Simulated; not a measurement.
# Si: a line through a two-coordinate scan

Aim: follow the energy of Si (Ia-3, No. 206; 8 atoms in the cell) along one coordinate, volume per atom, with the other held at c/a of the conventional cell = 1.128.

Method: DFT PBE, scalar-relativistic, plane waves, PAW.

15 further runs of the same task are left out: 15 set aside as unsound or not needed.

**What is known from experiment.**

Raman lines of Si-III (BC8 silicon)

In Si-III, the body-centred cubic BC8 phase (space group $Ia\bar{3}$), each atom keeps four covalent neighbours in a distorted tetrahedron, and symmetry allows five Raman lines. The phase is metastable at ambient pressure, and the lines here come from material left by indentation, not from single crystals.

In nanoindented Si(100), micro-Raman spectra excited at 514.5 nm show Si-III peaks around $166$, $377$, $386$ and $438\ \mathrm{cm^{-1}}$ [1]. In micro-indented slices of lightly and heavily B-doped silicon, excited at 532 nm, peaks at $382$ and $435\ \mathrm{cm^{-1}}$ are assigned to the same phase [2]. The $382\ \mathrm{cm^{-1}}$ peak falls between the close pair of the first study and may be that pair unresolved; the upper lines differ by $3\ \mathrm{cm^{-1}}$.

Both sets of spectra also contain lines of Si-XII and Si-I [1, 2]. In the nanoindented samples the Si-I line is raised by compressive stress [1], which may also displace the Si-III lines. Against a static harmonic calculation, anharmonicity should lower the modes near $400\ \mathrm{cm^{-1}}$ by roughly a few $\mathrm{cm^{-1}}$, comparable to the differences between the two studies.

Sources

[1] "Carrier mediated reduction of stiffness in nanoindented crystalline Si(100)" (2016, arXiv:1605.03285)
[2] "Unveiling hole-facilitated amorphisation in pressure-induced phase transformation of silicon" (2024, arXiv:2412.04732)

This is context; the session makes no direct comparison.

## Step 1: Starting point

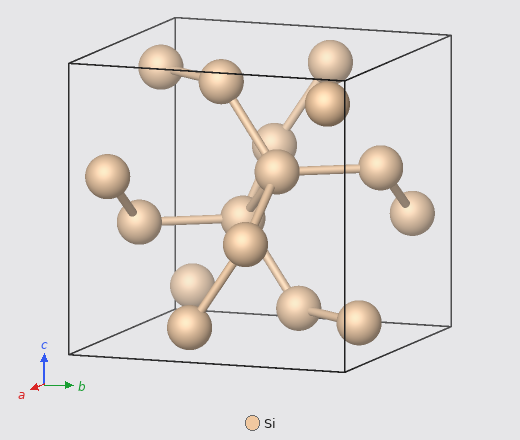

The starting structure, seen slightly off an axis (silicon light orange). Atoms on the faces are drawn again on the opposite ones. The cell drawn here is the conventional one.

As a file:

```
CELL_PARAMETERS angstrom
-3.32954 3.32954 3.32954
3.32954 -3.32954 3.32954
3.32954 3.32954 -3.32954
ATOMIC_POSITIONS crystal
Si 0.20285 0.20285 0.20285
Si 0.50000 0.00000 0.29715
Si 0.29715 0.50000 0.00000
Si 0.00000 0.29715 0.50000
Si 0.79715 0.79715 0.79715
Si 0.50000 0.00000 0.70285
Si 0.70285 0.50000 0.00000
Si 0.00000 0.70285 0.50000
```

It is the result of an earlier relaxation at this level (volume 18.46 Å³/atom; gap on the mesh: none (metal)).

## Step 2: The scan

The energy is mapped over volume and the cell's shape.

The axes are (1) volume per atom: 7 values from 16.98 to 19.93 Å³; (2) c/a of the conventional cell: 7 values from 0.886 to 1.128.

Nothing else is relaxed (fractional coordinates fixed). Energies count from the relaxed crystal. Points are written as (first, second).

## Step 3: Point (16.98 Å³, 1.128)

File input.yaml:

```yaml
crystal:
  lattice:
    - [-3.1106561196, 3.1106561196, 3.5094422341]
    - [3.1106561196, -3.1106561196, 3.5094422341]
    - [3.1106561196, 3.1106561196, -3.5094422341]
  atoms:
    - { symbol: Si, position: [0.2028545115, 0.2028545115, 0.2028545115] }
    - { symbol: Si, position: [0.5, 0.0, 0.2971454885] }
    - { symbol: Si, position: [0.2971454885, 0.5, 0.0] }
    - { symbol: Si, position: [0.0, 0.2971454885, 0.5] }
    - { symbol: Si, position: [0.7971454885, 0.7971454885, 0.7971454885] }
    - { symbol: Si, position: [0.5, 0.0, 0.7028545115] }
    - { symbol: Si, position: [0.7028545115, 0.5, 0.0] }
    - { symbol: Si, position: [0.0, 0.7028545115, 0.5] }
basis:
  ecutwfc: 420
kpoints:
  mp_grid: { grid: [10, 10, 10] }
hamiltonian:
  xc: pbe
  pseudopotentials: { kind: paw, paw: { folder: soft_1 } }
scf:
  occupations: { method: gaussian, width: 0.15 }
output:
  forces: true
  stress: true
  eigenvalues: true
```

Launch:

```bash
$ dft run input.yaml --threads 4 --pin off --max-ram 8192MiB --backend cpu --events-out ev --progress --plain --runs-dir out
```

Output (excerpt; [...] marks lines left out):

```text
Warning: RAYON_NUM_THREADS=4 ignored (pool sized by the plan → 4); use --threads N
[...]
Pseudopotentials: kind: paw
Pseudopotential: Si, paw, valence charge 4, recommended cutoff 420 eV (normal), <dir>
Functional definition: PBE
[...]
Crystal: 8 atoms, lattice volume = 135.832 Å³
Basis set: ecut = 420 eV, 2659 PW (Γ), exchange–correlation on 80×80×80 points (8 copies of the dense FFT grid, shifted against one another)
Bands: 24, of which v1, the nominal top of the filled ones, is band 16 counted from 1 (15 counted from 0)
Symmetry: 8 space group operations
Space group: Ibca (ITA 73), of the structure as read, at distance tolerance 5.1e-5 Å
k-points: 171 of 1000
[...]
SCF iter   1: F=—  HF=-5085.052871 eV  |F-HF|=—  |Δ(HF+E_count)|=         —  Δρ=4.98e-2  dr2=3.20e0  ethr=3.10e-3  ⟨swp⟩=7.9  Hψ=26960  notcnv=0
[...]
SCF iter   7: F=-5084.217718 eV  HF=-5084.217718 eV  |F-HF|=4.19e-9  |Δ(HF+E_count)|=   1.24e-7  Δρ=3.11e-6  dr2=1.68e-8  ethr=3.13e-10  ⟨swp⟩=12.2  Hψ=22768  notcnv=0
[...]
SCF converged after 7 iterations
Free energy (F): -5084.217718 eV
[...]
E sigma→0 (E₀):  -5084.209114 eV
Entropy (-TS):   -0.017208 eV (-2.151 meV/atom)
Fermi energy:    8.331796 eV
[...]
--- Forces (eV/Å), atoms counted from 1 ---
  atom   1  Si     0.64348593    -0.58482792     0.70160302
  atom   2  Si    -0.64348593     0.58482792     0.70160302
  atom   3  Si     0.64348593     0.58482792    -0.70160302
  atom   4  Si    -0.64348593    -0.58482792    -0.70160302
  atom   5  Si    -0.64348593     0.58482792    -0.70160302
  atom   6  Si     0.64348593    -0.58482792    -0.70160302
  atom   7  Si    -0.64348593    -0.58482792     0.70160302
  atom   8  Si     0.64348593     0.58482792     0.70160302
[...]
--- Stress (GPa, compression-positive) ---
       15.891301      -0.000000      -0.000000
       -0.000000      17.214695       0.000000
       -0.000000       0.000000      -3.318310
  P = ⅓ Tr σ = 9.9292 GPa (99.292 kbar)
--- Band table (eV; the first three rows and the last of 171) ---
  k-point 0: bands = ["-4.8858", "-0.2351", "-0.1276", "0.0031", "0.8793", "1.4499", "1.7887", "1.9184", "3.0950", "3.1586", "3.8380", "3.9409", "4.3033", "5.7743", "7.2818", "8.2974", "8.4538", "10.8464", "11.1166", "11.5410", "12.5288", "12.8154", "13.5236", "13.5385"]
[...]
```

It took 8.3 s on 4 threads of Intel Xeon Platinum 8488C (Sapphire Rapids), shared host; peak memory 0.76 GiB.

On the map this point reads 128 meV/atom.

## Step 4: The run at (17.47 Å³, 1.128)

input.yaml, as its differences from that of step 3:

```diff
@@ -2,5 +2,5 @@
   lattice:
-    - [-3.1106561196, 3.1106561196, 3.5094422341]
-    - [3.1106561196, -3.1106561196, 3.5094422341]
-    - [3.1106561196, 3.1106561196, -3.5094422341]
+    - [-3.140416289, 3.140416289, 3.5430176572]
+    - [3.140416289, -3.140416289, 3.5430176572]
+    - [3.140416289, 3.140416289, -3.5430176572]
   atoms:
```

Launch:

```bash
$ dft run input.yaml --threads 4 --pin off --max-ram 8192MiB --backend cpu --events-out ev --progress --plain --runs-dir out
```

Output (excerpt; [...] marks lines left out):

```text
Warning: RAYON_NUM_THREADS=4 ignored (pool sized by the plan → 4); use --threads N
[...]
Pseudopotentials: kind: paw
Pseudopotential: Si, paw, valence charge 4, recommended cutoff 420 eV (normal), <dir>
Functional definition: PBE
[...]
Crystal: 8 atoms, lattice volume = 139.768 Å³
Basis set: ecut = 420 eV, 2755 PW (Γ), exchange–correlation on 80×80×80 points (8 copies of the dense FFT grid, shifted against one another)
Bands: 24, of which v1, the nominal top of the filled ones, is band 16 counted from 1 (15 counted from 0)
Symmetry: 8 space group operations
Space group: Ibca (ITA 73), of the structure as read, at distance tolerance 5.2e-5 Å
k-points: 171 of 1000
[...]
SCF iter   1: F=—  HF=-5085.195118 eV  |F-HF|=—  |Δ(HF+E_count)|=         —  Δρ=4.81e-2  dr2=3.08e0  ethr=3.10e-3  ⟨swp⟩=7.9  Hψ=26825  notcnv=0
[...]
SCF iter   7: F=-5084.416392 eV  HF=-5084.416392 eV  |F-HF|=5.23e-9  |Δ(HF+E_count)|=   1.36e-7  Δρ=3.21e-6  dr2=1.90e-8  ethr=3.13e-10  ⟨swp⟩=12.5  Hψ=22542  notcnv=0
[...]
SCF converged after 7 iterations
Free energy (F): -5084.416392 eV
[...]
E sigma→0 (E₀):  -5084.408000 eV
Entropy (-TS):   -0.016785 eV (-2.098 meV/atom)
Fermi energy:    8.002747 eV
[...]
--- Forces (eV/Å), atoms counted from 1 ---
  atom   1  Si     0.51940835    -0.56664098     0.54828520
  atom   2  Si    -0.51940835     0.56664098     0.54828520
  atom   3  Si     0.51940835     0.56664098    -0.54828520
  atom   4  Si    -0.51940835    -0.56664098    -0.54828520
  atom   5  Si    -0.51940835     0.56664098    -0.54828520
  atom   6  Si     0.51940835    -0.56664098    -0.54828520
  atom   7  Si    -0.51940835    -0.56664098     0.54828520
  atom   8  Si     0.51940835     0.56664098     0.54828520
[...]
--- Stress (GPa, compression-positive) ---
       12.091577       0.000000       0.000000
        0.000000      13.260989       0.000000
        0.000000       0.000000      -6.361087
  P = ⅓ Tr σ = 6.3305 GPa (63.305 kbar)
--- Band table (eV; the first three rows and the last of 171) ---
[... band rows left out ...]
[...]
```

Wall time 8.2 s (4 threads of Intel Xeon Platinum 8488C (Sapphire Rapids), shared host); peak memory 0.76 GiB.

That is 103 meV/atom from the zero.

## Step 5: Changed: ecutrho_ratio 6, mp_grid.shift [0.5, 0.5, 0.5]

input.yaml, as its differences from that of step 4:

```diff
@@ -16,4 +16,5 @@
   ecutwfc: 420
+  ecutrho_ratio: 6
 kpoints:
-  mp_grid: { grid: [10, 10, 10] }
+  mp_grid: { grid: [10, 10, 10], shift: [0.5, 0.5, 0.5] }
 hamiltonian:
@@ -25,3 +26,3 @@
   forces: true
+  eigenvalues: true
   stress: true
-  eigenvalues: true
```

Launch:

```bash
$ dft run input.yaml --threads 4 --pin off --max-ram 8192MiB --backend cpu --events-out ev --progress --plain --runs-dir out
```

Output (excerpt; [...] marks lines left out):

```text
Warning: RAYON_NUM_THREADS=4 ignored (pool sized by the plan → 4); use --threads N
[...]
Pseudopotentials: kind: paw
Pseudopotential: Si, paw, valence charge 4, recommended cutoff 420 eV (normal), <dir>
Functional definition: PBE
[...]
Crystal: 8 atoms, lattice volume = 139.768 Å³
Basis set: ecut = 420 eV, 2755 PW (Γ), exchange–correlation on 96×96×96 points (8 copies of the dense FFT grid, shifted against one another)
Bands: 24, of which v1, the nominal top of the filled ones, is band 16 counted from 1 (15 counted from 0)
Symmetry: 8 space group operations
Space group: Ibca (ITA 73), of the structure as read, at distance tolerance 5.2e-5 Å
k-points: 170 of 1000
[...]
SCF iter   1: F=—  HF=-5085.195057 eV  |F-HF|=—  |Δ(HF+E_count)|=         —  Δρ=4.81e-2  dr2=3.08e0  ethr=3.10e-3  ⟨swp⟩=8.0  Hψ=26891  notcnv=0
[...]
SCF iter   7: F=-5084.416548 eV  HF=-5084.416548 eV  |F-HF|=5.01e-9  |Δ(HF+E_count)|=   1.34e-7  Δρ=3.15e-6  dr2=1.81e-8  ethr=3.13e-10  ⟨swp⟩=12.3  Hψ=22168  notcnv=0
[...]
SCF converged after 7 iterations
Free energy (F): -5084.416548 eV
[...]
E sigma→0 (E₀):  -5084.408244 eV
Entropy (-TS):   -0.016608 eV (-2.076 meV/atom)
Fermi energy:    7.997937 eV
[...]
--- Forces (eV/Å), atoms counted from 1 ---
  atom   1  Si     0.51874208    -0.56807276     0.54717018
  atom   2  Si    -0.51874208     0.56807276     0.54717018
  atom   3  Si     0.51874208     0.56807276    -0.54717018
  atom   4  Si    -0.51874208    -0.56807276    -0.54717018
  atom   5  Si    -0.51874208     0.56807276    -0.54717018
  atom   6  Si     0.51874208    -0.56807276    -0.54717018
  atom   7  Si    -0.51874208    -0.56807276     0.54717018
  atom   8  Si     0.51874208     0.56807276     0.54717018
[...]
--- Stress (GPa, compression-positive) ---
       12.067571       0.000000       0.000000
        0.000000      13.246806       0.000000
        0.000000       0.000000      -6.342344
  P = ⅓ Tr σ = 6.3240 GPa (63.240 kbar)
--- Band table (eV; the first three rows and the last of 170) ---
[... band rows left out ...]
[...]
```

Run time: 8.3 s. Hardware: 4 threads of Intel Xeon Platinum 8488C (Sapphire Rapids), shared host; peak memory 0.8 GiB.

```tsv
run	ending	energy change	pressure (GPa)	gap (eV)	force (eV/Å)	cycles	time
step 4	converged	0	6.3	0.00	0.94	7	8.2 s
variant	converged	0.0 meV/atom	6.3	0.00	0.94	7	8.3 s
```

Changing the numerical grids and k-point mesh hardly moves the energy: 0.0 meV/atom.

## Step 6: The run at (17.96 Å³, 1.128)

input.yaml, as its differences from that of step 4:

```diff
@@ -2,5 +2,5 @@
   lattice:
-    - [-3.140416289, 3.140416289, 3.5430176572]
-    - [3.140416289, -3.140416289, 3.5430176572]
-    - [3.140416289, 3.140416289, -3.5430176572]
+    - [-3.1696228573, 3.1696228573, 3.5759685076]
+    - [3.1696228573, -3.1696228573, 3.5759685076]
+    - [3.1696228573, 3.1696228573, -3.5759685076]
   atoms:
```

Launch:

```bash
$ dft run input.yaml --threads 4 --pin off --max-ram 8192MiB --backend cpu --events-out ev --progress --plain --runs-dir out
```

Output (excerpt; [...] marks lines left out):

```text
Warning: RAYON_NUM_THREADS=4 ignored (pool sized by the plan → 4); use --threads N
[...]
Pseudopotentials: kind: paw
Pseudopotential: Si, paw, valence charge 4, recommended cutoff 420 eV (normal), <dir>
Functional definition: PBE
[...]
Crystal: 8 atoms, lattice volume = 143.704 Å³
Basis set: ecut = 420 eV, 2819 PW (Γ), exchange–correlation on 80×80×80 points (8 copies of the dense FFT grid, shifted against one another)
Bands: 24, of which v1, the nominal top of the filled ones, is band 16 counted from 1 (15 counted from 0)
Symmetry: 8 space group operations
Space group: Ibca (ITA 73), of the structure as read, at distance tolerance 5.2e-5 Å
k-points: 171 of 1000
[...]
SCF iter   1: F=—  HF=-5085.259182 eV  |F-HF|=—  |Δ(HF+E_count)|=         —  Δρ=4.64e-2  dr2=2.97e0  ethr=3.10e-3  ⟨swp⟩=8.0  Hψ=26867  notcnv=0
[...]
SCF iter   7: F=-5084.532663 eV  HF=-5084.532663 eV  |F-HF|=6.30e-9  |Δ(HF+E_count)|=   1.52e-7  Δρ=3.29e-6  dr2=2.09e-8  ethr=3.13e-10  ⟨swp⟩=12.3  Hψ=22478  notcnv=0
[...]
SCF converged after 7 iterations
Free energy (F): -5084.532663 eV
[...]
E sigma→0 (E₀):  -5084.524499 eV
Entropy (-TS):   -0.016327 eV (-2.041 meV/atom)
Fermi energy:    7.688826 eV
[...]
--- Forces (eV/Å), atoms counted from 1 ---
  atom   1  Si     0.40627034    -0.54964045     0.41018564
  atom   2  Si    -0.40627034     0.54964045     0.41018564
  atom   3  Si     0.40627034     0.54964045    -0.41018564
  atom   4  Si    -0.40627034    -0.54964045    -0.41018564
  atom   5  Si    -0.40627034     0.54964045    -0.41018564
  atom   6  Si     0.40627034    -0.54964045    -0.41018564
  atom   7  Si    -0.40627034    -0.54964045     0.41018564
  atom   8  Si     0.40627034     0.54964045     0.41018564
[...]
--- Stress (GPa, compression-positive) ---
        8.761154       0.000000       0.000000
        0.000000       9.801592       0.000000
        0.000000       0.000000      -8.934206
  P = ⅓ Tr σ = 3.2095 GPa (32.095 kbar)
--- Band table (eV; the first three rows and the last of 171) ---
[... band rows left out ...]
[...]
```

It took 7.6 s on 4 threads of Intel Xeon Platinum 8488C (Sapphire Rapids), shared host; peak memory 0.79 GiB.

On the map this point reads 88 meV/atom.

## Step 7: Grid point (18.46 Å³, 1.128)

input.yaml, as its differences from that of step 6:

```diff
@@ -2,5 +2,5 @@
   lattice:
-    - [-3.1696228573, 3.1696228573, 3.5759685076]
-    - [3.1696228573, -3.1696228573, 3.5759685076]
-    - [3.1696228573, 3.1696228573, -3.5759685076]
+    - [-3.198323569, 3.198323569, 3.6083486506]
+    - [3.198323569, -3.198323569, 3.6083486506]
+    - [3.198323569, 3.198323569, -3.6083486506]
   atoms:
@@ -27 +27,5 @@
   eigenvalues: true
+  write_density: true
+  write_potential: true
+  elf: true
+  volumetric_format: npy
```

Launch:

```bash
$ dft run input.yaml --threads 4 --pin off --max-ram 8192MiB --backend cpu --events-out ev --progress --plain --runs-dir out
```

Output (excerpt; [...] marks lines left out):

```text
[...]
SCF converged after 7 iterations
Free energy (F): -5084.577504 eV
[...]
E sigma→0 (E₀):  -5084.569561 eV
Entropy (-TS):   -0.015886 eV (-1.986 meV/atom)
Fermi energy:    7.388493 eV
[...]
--- Forces (eV/Å), atoms counted from 1 ---
  atom   1  Si     0.30297817    -0.53373082     0.28579704
  atom   2  Si    -0.30297817     0.53373082     0.28579704
  atom   3  Si     0.30297817     0.53373082    -0.28579704
  atom   4  Si    -0.30297817    -0.53373082    -0.28579704
  atom   5  Si    -0.30297817     0.53373082    -0.28579704
  atom   6  Si     0.30297817    -0.53373082    -0.28579704
  atom   7  Si    -0.30297817    -0.53373082     0.28579704
  atom   8  Si     0.30297817     0.53373082     0.28579704
[...]
--- Stress (GPa, compression-positive) ---
        5.839485      -0.000000      -0.000000
       -0.000000       6.771236       0.000000
       -0.000000       0.000000     -11.101158
  P = ⅓ Tr σ = 0.5032 GPa (5.032 kbar)
--- Band table (eV; the first three rows and the last of 171) ---
  k-point 0: bands = ["-5.2181", "-0.9452", "-0.9204", "-0.7000", "0.1052", "0.7778", "1.0164", "1.2118", "2.5285", "2.6080", "3.2616", "3.3610", "3.6882", "4.9792", "6.3248", "7.3052", "7.5737", "9.7921", "10.0489", "10.4524", "11.2322", "11.6178", "12.0339", "12.3538"]
[...]
```

Run time: 12 s. Hardware: 4 threads of Intel Xeon Platinum 8488C (Sapphire Rapids), shared host; peak memory 0.8 GiB.

The maps below are laid out on this run's own conventional cell (a, b, c = 6.397, 6.397, 7.217 Å).

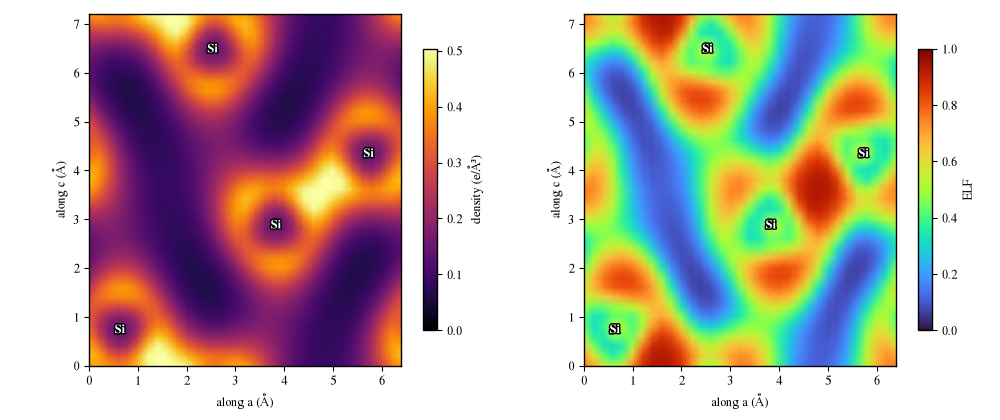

Density (left) and ELF (right) in a lattice plane of the grid's cell (edges 6.40 and 7.22 Å, at 0.101 of the third edge), which holds Si. Only atoms in the plane are labelled. Both are smooth fields of the valence electrons: close to the nuclei they are not physical.

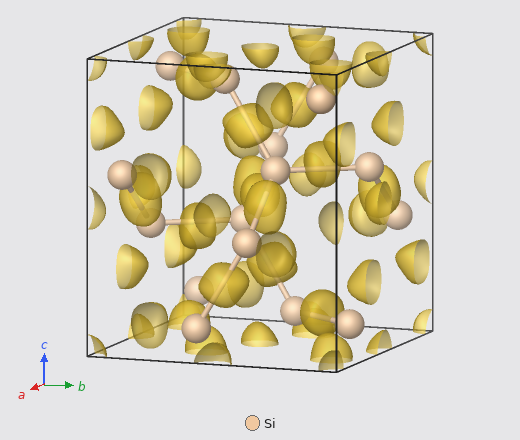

Surface of ELF = 0.85, drawn in one cell.

Outside the cores ELF peaks at 0.95 on the Si–Si line, 1.2 Å from Si.

That is 83 meV/atom from the zero.

## Step 8: The run at (19.44 Å³, 1.128)

input.yaml, as its differences from that of step 7:

```diff
@@ -2,5 +2,5 @@
   lattice:
-    - [-3.198323569, 3.198323569, 3.6083486506]
-    - [3.198323569, -3.198323569, 3.6083486506]
-    - [3.198323569, 3.198323569, -3.6083486506]
+    - [-3.2542185795, 3.2542185795, 3.6714094014]
+    - [3.2542185795, -3.2542185795, 3.6714094014]
+    - [3.2542185795, 3.2542185795, -3.6714094014]
   atoms:
```

Launch:

```bash
$ dft run input.yaml --threads 4 --pin off --max-ram 8192MiB --backend cpu --events-out ev --progress --plain --runs-dir out
```

Output (excerpt; [...] marks lines left out):

```text
Warning: RAYON_NUM_THREADS=4 ignored (pool sized by the plan → 4); use --threads N
[...]
Pseudopotentials: kind: paw
Pseudopotential: Si, paw, valence charge 4, recommended cutoff 420 eV (normal), <dir>
Functional definition: PBE
[...]
Crystal: 8 atoms, lattice volume = 155.520 Å³
Basis set: ecut = 420 eV, 3021 PW (Γ), exchange–correlation on 80×80×80 points (8 copies of the dense FFT grid, shifted against one another)
Bands: 24, of which v1, the nominal top of the filled ones, is band 16 counted from 1 (15 counted from 0)
Symmetry: 8 space group operations
Space group: Ibca (ITA 73), of the structure as read, at distance tolerance 5.4e-5 Å
k-points: 171 of 1000
[...]
SCF iter   1: F=—  HF=-5085.079276 eV  |F-HF|=—  |Δ(HF+E_count)|=         —  Δρ=4.19e-2  dr2=2.64e0  ethr=3.10e-3  ⟨swp⟩=7.8  Hψ=26386  notcnv=0
[...]
SCF iter   7: F=-5084.489752 eV  HF=-5084.489752 eV  |F-HF|=1.14e-8  |Δ(HF+E_count)|=   2.08e-7  Δρ=3.78e-6  dr2=3.14e-8  ethr=3.13e-10  ⟨swp⟩=17.1  Hψ=34459  notcnv=0
[...]
SCF converged after 7 iterations
Free energy (F): -5084.489752 eV
[...]
E sigma→0 (E₀):  -5084.482185 eV
Entropy (-TS):   -0.015133 eV (-1.892 meV/atom)
Fermi energy:    6.824791 eV
[...]
--- Forces (eV/Å), atoms counted from 1 ---
  atom   1  Si     0.12288670    -0.50506221     0.07322334
  atom   2  Si    -0.12288670     0.50506221     0.07322334
  atom   3  Si     0.12288670     0.50506221    -0.07322334
  atom   4  Si    -0.12288670    -0.50506221    -0.07322334
  atom   5  Si    -0.12288670     0.50506221    -0.07322334
  atom   6  Si     0.12288670    -0.50506221    -0.07322334
  atom   7  Si    -0.12288670    -0.50506221     0.07322334
  atom   8  Si     0.12288670     0.50506221     0.07322334
[...]
--- Stress (GPa, compression-positive) ---
        1.039080       0.000000       0.000000
        0.000000       1.797992       0.000000
        0.000000       0.000000     -14.417783
  P = ⅓ Tr σ = -3.8602 GPa (-38.602 kbar)
--- Band table (eV; the first three rows and the last of 171) ---
[... band rows left out ...]
[...]
```

It took 13 s on 4 threads of Intel Xeon Platinum 8488C (Sapphire Rapids), shared host; peak memory 0.8 GiB.

The maps below are laid out on this run's own conventional cell (a, b, c = 6.508, 6.508, 7.343 Å).

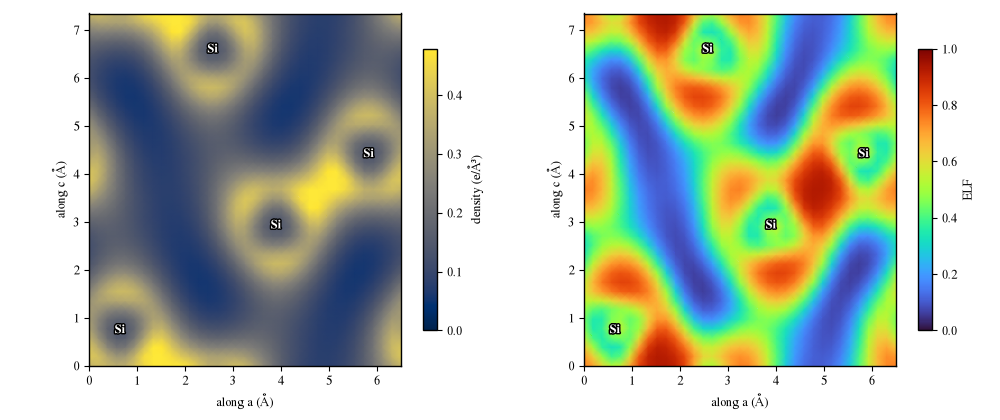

Density (left) and ELF (right) in a lattice plane of the grid's cell (edges 6.51 and 7.34 Å, at 0.101 of the third edge), which holds Si. Only atoms in the plane are labelled. Both are smooth fields of the valence electrons: close to the nuclei they are not physical.

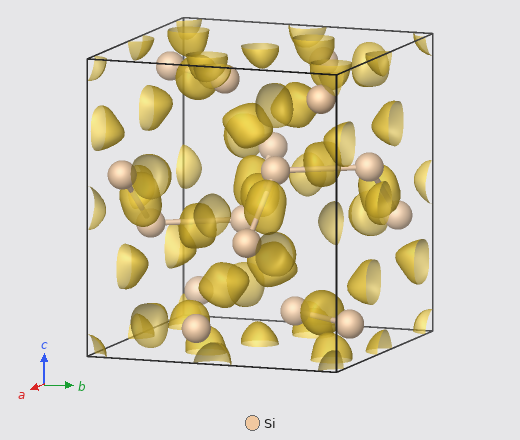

Surface of ELF = 0.85, drawn in one cell.

Outside the cores ELF peaks at 0.94 on the Si–Si line, 1.1 Å from Si.

That is 94 meV/atom from the zero.

(Part 1 of 2 ends here.)
